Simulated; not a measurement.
**Where Hf_i (6-fold void) puts its levels in the gap of HfO2 (P2_1/c)**

Charge states of Hf_i (6-fold void) in HfO2 (P2_1/c), set against the band edges. Model: a cell of 96 host atoms with 1 Hf put in.

Calculated with an electronic-structure code; place-levels on r2SCAN runs: charge-transition levels and formation energies with image-charge correction and potential alignment at the atomic sites; PAW set soft_1.

**1. Starting point**

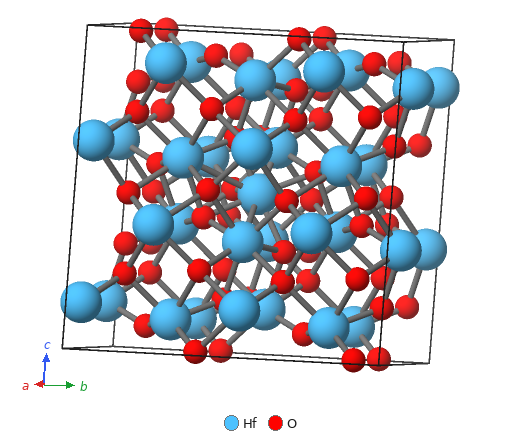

Start, viewed slightly off an axis; hafnium blue, oxygen red. Bonds to atoms that aren't drawn are left out.

The cell holds 97 atoms: 33 Hf and 64 O. Cell: a = 10.229 Å, b = 10.363 Å, c = 10.593 Å, α = 90.0°, β = 99.5°, γ = 90.0°. It derives from HfO2 (space group P2_1/c). Nearest the centre at fractional (0.460, 0.238, 0.001): Hf97 at 0.00 Å, O57 at 1.99 Å, Hf3 at 1.99 Å, O10 at 2.02 Å, O72 at 2.02 Å, O23 at 2.09 Å, O7 at 2.22 Å, Hf61 at 2.59 Å.

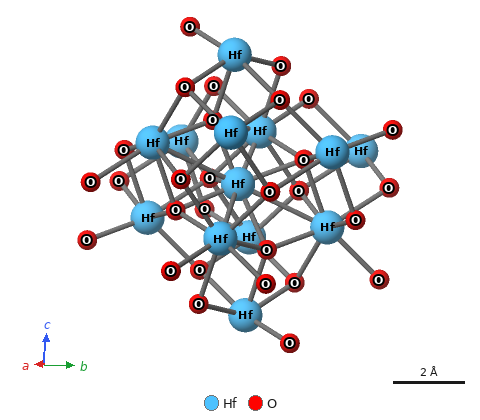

The atoms within 5 Å of the centre.

The host's dielectric constants go in as inputs: principal values (4.69, 5.07, 5.10) for the electrons alone, principal values (14.94, 18.84, 20.97) with the ions, from a response run on this crystal (DFPT, PBEsol) at that run's own cell.

The cell's shortest repeat is 10.2 Å.

**2. The runs of each charge state**

Levels follow from differences of total energies between charge states, each relaxed by itself.

Each atom starts 0.05 Å or so off its site in a random direction. Forces are taken at one point at (¼, ¼, ¼). The cell holds 1 electron fewer than the neutral one, with a uniform background that keeps it neutral on the whole. The electron count is odd, so at least one spin is unpaired; this run locks the moment at 1 μB.

The sampling was tested on the host first: at the k-points planned (1x1x1 shifted 0.25 0.25 0.25) its energy lies 0.000 eV an atom from the dense-mesh value, under the bound of 0.02 eV set for this test; that bounds the host's error, not the defect's.

One state's input; the others differ in charge, spin, start and seed, and in occupations where the table says so.

File qp1_M1.relax/input.yaml:

```yaml
crystal:
  lattice:
    - [5.1147261, 0.0, 0.00439019]
    - [0.0, 5.18131446, 0.0]
    - [-0.87521973, 0.0, 5.22383692]
  atoms:
    - { symbol: Hf, position: [0.27617736, 0.45817268, 0.70826145] }
    - { symbol: Hf, position: [0.72382264, 0.95817268, 0.79173855] }
    - { symbol: Hf, position: [0.72382264, 0.54182732, 0.29173855] }
    - { symbol: Hf, position: [0.27617736, 0.04182732, 0.20826145] }
    - { symbol: O, position: [0.44799702, 0.74237159, 0.97842199] }
    - { symbol: O, position: [0.55200298, 0.24237159, 0.52157801] }
    - { symbol: O, position: [0.55200298, 0.25762841, 0.02157801] }
    - { symbol: O, position: [0.44799702, 0.75762841, 0.47842199] }
    - { symbol: O, position: [0.06994267, 0.3334755, 0.34426316] }
    - { symbol: O, position: [0.93005733, 0.8334755, 0.15573684] }
    - { symbol: O, position: [0.93005733, 0.6665245, 0.65573684] }
    - { symbol: O, position: [0.06994267, 0.1665245, 0.84426316] }
  supercell: [2, 2, 2]
  defects:
    - { interstitial: { symbol: Hf, position: [0.460359, 0.238119, 0.001468] } }
total_charge: 1
basis:
  ecutwfc: 500
  xc_grid: 2
hamiltonian:
  xc: r2scan
  pseudopotentials: { kind: paw, paw: { folder: soft_1 } }
kpoints:
  mp_grid: { grid: [1, 1, 1], shift: [0.25, 0.25, 0.25] }
magnetization:
  spin_polarized: true
  initial_magnetization: 1
  spin_locking: { lock_magnetization: hard }
scf:
  occupations: { method: fixed }
  max_iter: 80
output:
  forces: true
  charged_corrections:
    epsilon: [[5.04, 0.0, 0.14], [0.0, 5.07, 0.0], [0.14, 0.0, 4.75]]
    static_epsilon: [[20.65, 0.0, 1.35], [0.0, 18.84, 0.0], [1.35, 0.0, 15.26]]
relax:
  f_tol: 0.02
  max_steps: 80
  random_displacement: { amplitude: 0.05, seed: 6161 }
checkpoint:
  write: "../qp1_M1.relax.run"
  compress: false
  write_wavefunctions: true
  write_every: 100000
```

Started as:

```
$ dft run input.yaml --threads 5 --pin off --max-ram 37683MiB --backend cuda --events-out ev --progress --plain --runs-dir out
```

The relaxed structure is kept and the sampling changed to a 2×2×2 shifted mesh.

The run of this state that the levels use, under r2SCAN:

File qp1_M1.point/input.yaml:

```yaml
crystal:
  checkpoint: "../qp1_M1.relax.run"
  host: checkpoint
total_charge: 1
basis:
  ecutwfc: 500
  xc_grid: 2
hamiltonian:
  xc: r2scan
  pseudopotentials: { kind: paw, paw: { folder: soft_1 } }
kpoints:
  mp_grid: { grid: [2, 2, 2], shift: [0.5, 0.5, 0.5] }
magnetization:
  spin_polarized: true
  initial_magnetization: 1
  spin_locking: { lock_magnetization: hard }
scf:
  occupations: { method: fermi_dirac, width: 0.01 }
  max_iter: 80
output:
  forces: true
  eigenvalues: true
  charged_corrections:
    epsilon: [[5.04, 0.0, 0.14], [0.0, 5.07, 0.0], [0.14, 0.0, 4.75]]
    static_epsilon: [[20.65, 0.0, 1.35], [0.0, 18.84, 0.0], [1.35, 0.0, 15.26]]
    defect_position: [0.460359, 0.238119, 0.001468]
  eigenstates: { localisation: true }
  populations: true
  efg: {}
checkpoint:
  read: "../qp1_M1.relax.run"
  write: "../qp1_M1.point.run"
  compress: false
  write_wavefunctions: false
  write_every: 100000
```

Relaxations under r2SCAN at one point at (¼, ¼, ¼); times on 1 × NVIDIA H100 80GB HBM3 with 5 threads of AMD EPYC 7R13 (Zen 3), shared host:

```
charge  moment (μB)  occupations    outcome  steps  largest displacement against the far atoms (Å)  time
     0            0        fixed  converged     10                                            0.42  21 s
    +1            1        fixed  converged     14                                            0.43  42 s
    +2            0        fixed  converged      8                                            0.43  19 s
    +3            1        fixed  converged      8                                            0.47  28 s
    +4            0        fixed  converged      8                                            0.53  17 s
```

Single points under r2SCAN at a 2×2×2 shifted mesh; times on 1 × NVIDIA H100 80GB HBM3 with 5 threads of AMD EPYC 7R13 (Zen 3), shared host:

```
charge  moment (μB)  occupations    outcome  time
     0            0  fermi-dirac  converged  17 s
    +1            1  fermi-dirac  converged  44 s
    +2            0  fermi-dirac  converged  16 s
    +3            1  fermi-dirac  converged  43 s
    +4            0  fermi-dirac  converged  16 s
```

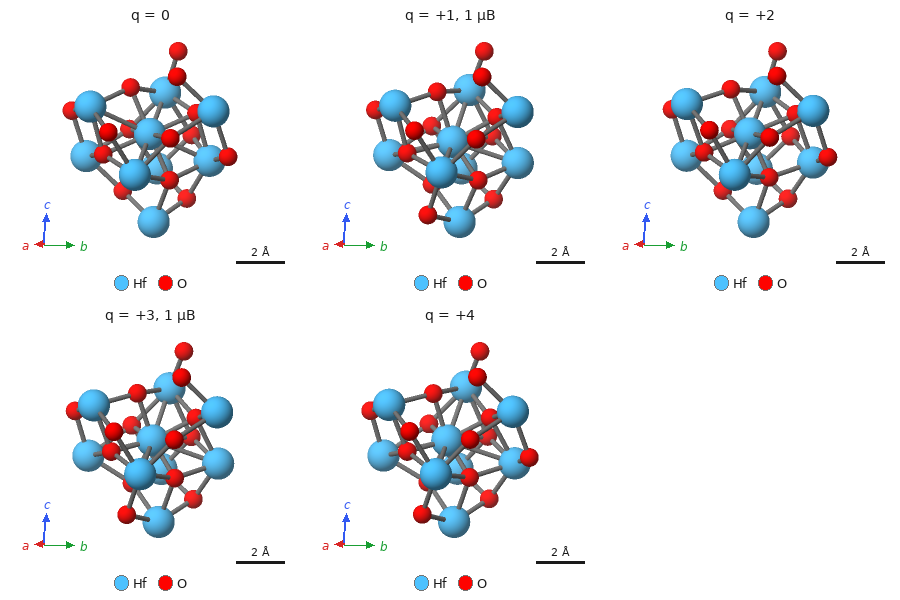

The structures near the centre after relaxation with r2SCAN, by charge.

Distances (Å) from Hf97 to the nearest atoms after relaxation with r2SCAN:

```
charge  moment (μB)      1.      2.      3.      4.      5.      6.
     0            0  O 2.13  O 2.13  O 2.16  O 2.16  O 2.47  O 2.50
    +1            1  O 2.11  O 2.15  O 2.16  O 2.17  O 2.24  O 2.34
    +2            0  O 2.02  O 2.02  O 2.11  O 2.11  O 2.45  O 2.45
    +3            1  O 2.03  O 2.04  O 2.09  O 2.11  O 2.15  O 2.32
    +4            0  O 1.97  O 1.99  O 2.06  O 2.08  O 2.13  O 2.28
```

**3. Levels against the band edges, r2SCAN**

A charged cell interacts with its images and the background, and its potential has another zero than the host's. place-levels removes the first by a point-charge model, screened by the static dielectric constant since the ions have relaxed around the charge, and the second by comparing potentials at atoms far from the defect.

The host is a run of the defect-free crystal in the same cutoffs, grids and k-points, so that basis and sampling errors cancel in part in the differences. Its band edges come from a run of the primitive cell that searches the zone for them. The host is run in a cell of 24 atoms on a matching mesh. Chemical potentials are energies per atom of Hf (hcp), run with the same functional and cutoff.

File levels.point.yaml:

```yaml
host:
  run: host.point.run
  levels_from: { run: edges.point.run }
states: [q0.point.run, qp1_M1.point.run, qp2.point.run, qp3_M1.point.run, qp4.point.run]
geometry_from:
  q0.point.run: q0.relax.run
  qp1_M1.point.run: qp1_M1.relax.run
  qp2.point.run: qp2.relax.run
  qp3_M1.point.run: qp3_M1.relax.run
  qp4.point.run: qp4.relax.run
  host.point.run: host.relax.run
chemical_potentials:
  Hf:
    energy: -15733.791958
    dataset: "<sha256 of the dataset>"
epsilon:
  - [5.04, 0.0, 0.14]
  - [0.0, 5.07, 0.0]
  - [0.14, 0.0, 4.75]
static_epsilon:
  - [20.65, 0.0, 1.35]
  - [0.0, 18.84, 0.0]
  - [1.35, 0.0, 15.26]
vertical:
  - { from: qp1_M1.point.run, to: qp1_M1.point_neutral.run }
  - { from: qp2.point.run, to: qp2.point_neutral.run }
  - { from: qp3_M1.point.run, to: qp3_M1.point_neutral.run }
  - { from: qp4.point.run, to: qp4.point_neutral.run }
```

Started as:

```
$ dft place-levels levels.point.yaml -- --threads 5 --pin off --max-ram 37683MiB
```

Numbers of over 12 decimals in the logs are rounded to 6 here.

The program printed:

```text
[... repeated set-up lines and file paths are left out, and long positions are rounded to six places ...]
(+4/+3) 2.595 eV above the valence edge, 2.001 eV under the conduction edge
(+3/+2) 3.275 eV above the valence edge, 1.321 eV under the conduction edge
(+2/+1) 3.488 eV above the valence edge, 1.107 eV under the conduction edge
(+1/0) 3.951 eV above the valence edge, 0.645 eV under the conduction edge
formation energy of charge +4: -7.710 eV with the Fermi level at the valence edge
formation energy of charge +3: -5.115 eV with the Fermi level at the valence edge
formation energy of charge +2: -1.841 eV with the Fermi level at the valence edge
formation energy of charge +1: +1.648 eV with the Fermi level at the valence edge
formation energy of charge 0: +5.598 eV with the Fermi level at the valence edge
vertical +1 to 0: no energy, since no alignment is typed
  the change from vertical[0].from (qp1_M1.point.run) to vertical[0].to (qp1_M1.point_neutral.run): by its spins about the atoms it stands at 0.522 0.223 0.944, with an rms radius of about 2.7 Å (1.9 1.3 1.4 Å across the planes of the cell's vectors); [...]
vertical +2 to 0: no energy, since no alignment is typed
  the change from vertical[1].from (qp2.point.run) to vertical[1].to (qp2.point_neutral.run): by its potential at epsilon [[5.04, 0, 0.14], [0, 5.07, 0], [0.14, 0, 4.75]] it stands at 0.500 0.250 0.000, with an rms radius of about 4.5 Å (2.8 2.5 2.4 Å across [...]
vertical +3 to 0: no energy, since no alignment is typed
  the change from vertical[2].from (qp3_M1.point.run) to vertical[2].to (qp3_M1.point_neutral.run): by its spins about the atoms it stands at 0.392 0.256 0.056, with an rms radius of about 2.5 Å (1.3 1.3 1.7 Å across the planes of the cell's vectors); [...]
vertical +4 to 0: no energy, since no alignment is typed
  the change from vertical[3].from (qp4.point.run) to vertical[3].to (qp4.point_neutral.run): by its potential at epsilon [[5.04, 0, 0.14], [0, 5.07, 0], [0.14, 0, 4.75]] it stands at 0.414 0.232 0.016, with an rms radius of about 4.3 Å (2.5 2.5 2.6 Å across [...]
  edges by r2scan of host.levels_from (edges.point.run), its mesh sampled to repeats of 30.69 Å (the valence edge +0.092 eV and the conduction edge -0.106 eV from those of the host's own run), gap 4.596 eV; the host is sampled to repeats of 26.92 Å
  the defect's cells are sampled to repeats of 26.92 Å, like sampling
  charge +4: -555860.9559 eV with its correction of +3.031 eV, at epsilon [[20.65, 0, 1.35], [0, 18.84, 0], [1.35, 0, 15.26]], aligned at sites: +0.3238 eV, mean over 51 atomic sites at or beyond 5.11 Å from the defect at [0.4604, 0.2381, 0.0015], with [...]
  charge +3: -555845.7673 eV with its correction of +1.997 eV, at epsilon [[20.65, 0, 1.35], [0, 18.84, 0], [1.35, 0, 15.26]], aligned at sites: +0.3400 eV, mean over 51 atomic sites at or beyond 5.11 Å from the defect at [0.4604, 0.2381, 0.0015], with [...]
  charge +2: -555829.8989 eV with its correction of +1.191 eV, at epsilon [[20.65, 0, 1.35], [0, 18.84, 0], [1.35, 0, 15.26]], aligned at sites: +0.3786 eV, mean over 51 atomic sites at or beyond 5.11 Å from the defect at [0.4604, 0.2381, 0.0015], with [...]
  charge +1: -555813.8167 eV with its correction of +0.484 eV, at epsilon [[20.65, 0, 1.35], [0, 18.84, 0], [1.35, 0, 15.26]], aligned at sites: +0.3756 eV, mean over 51 atomic sites at or beyond 5.11 Å from the defect at [0.4604, 0.2381, 0.0015], with [...]
  charge 0: +0.000 eV for its dipole among its images, +0.000 omitted
  of states[4] (qp4.point.run): it parts from the run at its places by a charge that spreads by about 2.6 Å along one vector (1.8 Å or more is wide), by its potential at epsilon [[5.04, 0, 0.14], [0, 5.07, 0], [0.14, 0, 4.75]], taken for that of held ions [...]
  of states[3] (qp3_M1.point.run): it parts from the run that its charge is read beside by 3 carriers, of which the mean alone is read, by the spins about the atoms: that is narrow, but one of them can be a band state's beside narrower ones, where a level is [...]
  of states[2] (qp2.point.run): it parts from the run at its places by a charge that spreads by about 2.8 Å along one vector (1.7 Å or more is wide), by its potential at epsilon [[5.04, 0, 0.14], [0, 5.07, 0], [0.14, 0, 4.75]], taken for that of held ions [...]
  of states[1] (qp1_M1.point.run): it parts from the run at its places by a charge that spreads by about 1.9 Å along one vector (1.7 Å or more is wide), by the spins about the atoms, where the cell does not tell a trapped carrier from a band state. [...]
  of vertical[0].from (qp1_M1.point.run): stability_check_not_made; [...]
  of vertical[1].from (qp2.point.run): its displacements don't fall off away from the defect: farther atoms stand 0.034 Å off the host's places. [...]
  vertical[1].to (qp2.point_neutral.run): levels filled in part (TS 0.008 eV): its energy is of no whole electron's
  of vertical[1].to (qp2.point_neutral.run): its displacements don't fall off away from the defect: farther atoms stand 0.034 Å off the host's places. [...]
  of vertical[2].from (qp3_M1.point.run): stability_check_not_made; [...]
  vertical[2].to (qp3_M1.point_neutral.run): levels filled in part (TS 0.002 eV): its energy is of no whole electron's
  of vertical[3].from (qp4.point.run): it parts from the run at its places by a charge that spreads by about 2.6 Å along one vector (1.8 Å or more is wide), by its potential at epsilon [[5.04, 0, 0.14], [0, 5.07, 0], [0.14, 0, 4.75]], taken for that of held [...]
  vertical[3].to (qp4.point_neutral.run): levels filled in part (TS 0.009 eV): its energy is of no whole electron's
```

The job ended after 0.67 s (5 threads of AMD EPYC 7R13 (Zen 3), shared host).

(Continued in part 2 of 2.)

[Logs are printed without paths, hosts, clocks, repeated set-up lines and the standing remarks that a program may print on its own settings, such as how far it seeks lower states.]

[Hosts, paths, dates, database ids (printed as entryN), source tags and the programs' standing remarks are cut or masked in the printed files.]

[Where a table of states has a column of steps, it counts the stored structures, which are thinned; the runs took as many ionic steps or more.]

[A defect's name tells the site on which it was built; relaxed atoms can leave that site.]

[For some hosts the program warned that the k-mesh of the response run may be too coarse for force constants and the static dielectric constant; such warnings are not shown here.]
